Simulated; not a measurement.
# Quasi-harmonic free energies of LiBr

LiBr in the cubic space group Fm3̄m. Phonons at six volumes (PBE+D3(BJ), Quantum ESPRESSO) give the vibrational free energy that is added to the static energy. Triangles mark the minima; the curves are shifted so that they don't overlap.

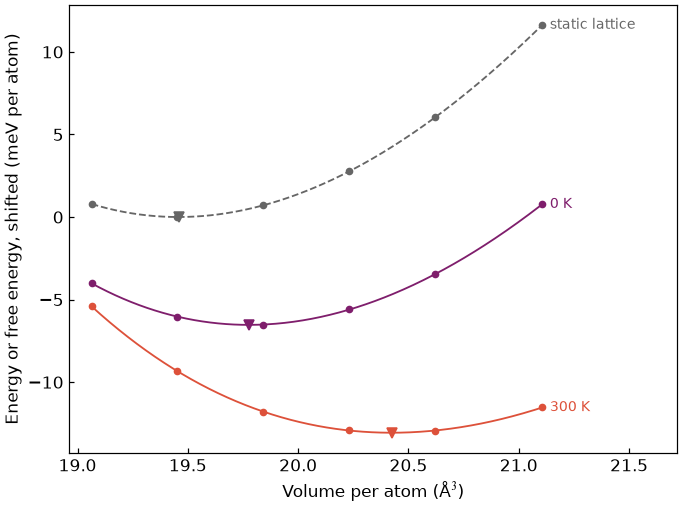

Zero-point vibrations alone move the best volume from 19.46 to 19.78 Å³ per atom, by 1.63 %. At 300 K the minimum lies at 20.43 Å³, 3.3 % above that at 0 K. Where phonons soften on expansion, a larger volume gains entropy, and with temperature that outweighs the elastic cost.

Values given without a source come from calculations.

Wall times in the study that this comes from, which may hold more runs than are used here (PBE+D3(BJ), LiBr, cutoff 45 Ry), on shared hosts:

| program | run | atoms | k-mesh | supercell | hardware | runs | wall time |
| --- | --- | --- | --- | --- | --- | --- | --- |
| Quantum ESPRESSO's pw.x | SCF | 2 | 6×6×6 | – | 4 MPI ranks of Intel Xeon Platinum 8488C (Sapphire Rapids) | 1 | 3.1 s |
| Quantum ESPRESSO's pw.x | cell relaxation | 2 | 8×8×8 | – | 4 MPI ranks of Intel Xeon Platinum 8488C (Sapphire Rapids) | 1 | 16 s |
| Quantum ESPRESSO's pw.x | SCF | 2 | 8×8×8 | – | 4 MPI ranks of Intel Xeon Platinum 8488C (Sapphire Rapids) | 6 | 3.3 to 4.5 s each |
| Quantum ESPRESSO's d3hess.x | Hessian of the dispersion term | 2 | 8×8×8 | – | 1 thread of Intel Xeon Platinum 8488C (Sapphire Rapids) | 6 | 2 to 2.9 s each |
| Quantum ESPRESSO's ph.x | phonons by linear response | 2 | 8×8×8 | – | 4 MPI ranks of Intel Xeon Platinum 8488C (Sapphire Rapids) | 6 | 28 to 39 s each |
| Quantum ESPRESSO's pw.x | SCF | 54 in the unit cell | 2×2×2 | 3×3×3 | 2 MPI ranks of Intel Xeon Platinum 8488C (Sapphire Rapids) | 7 | 20 to 26 min each |

Each time is that of one step. Some steps read the files of earlier runs, which need not all be listed here.

[This study's Quantum ESPRESSO runs used version 7.5.]
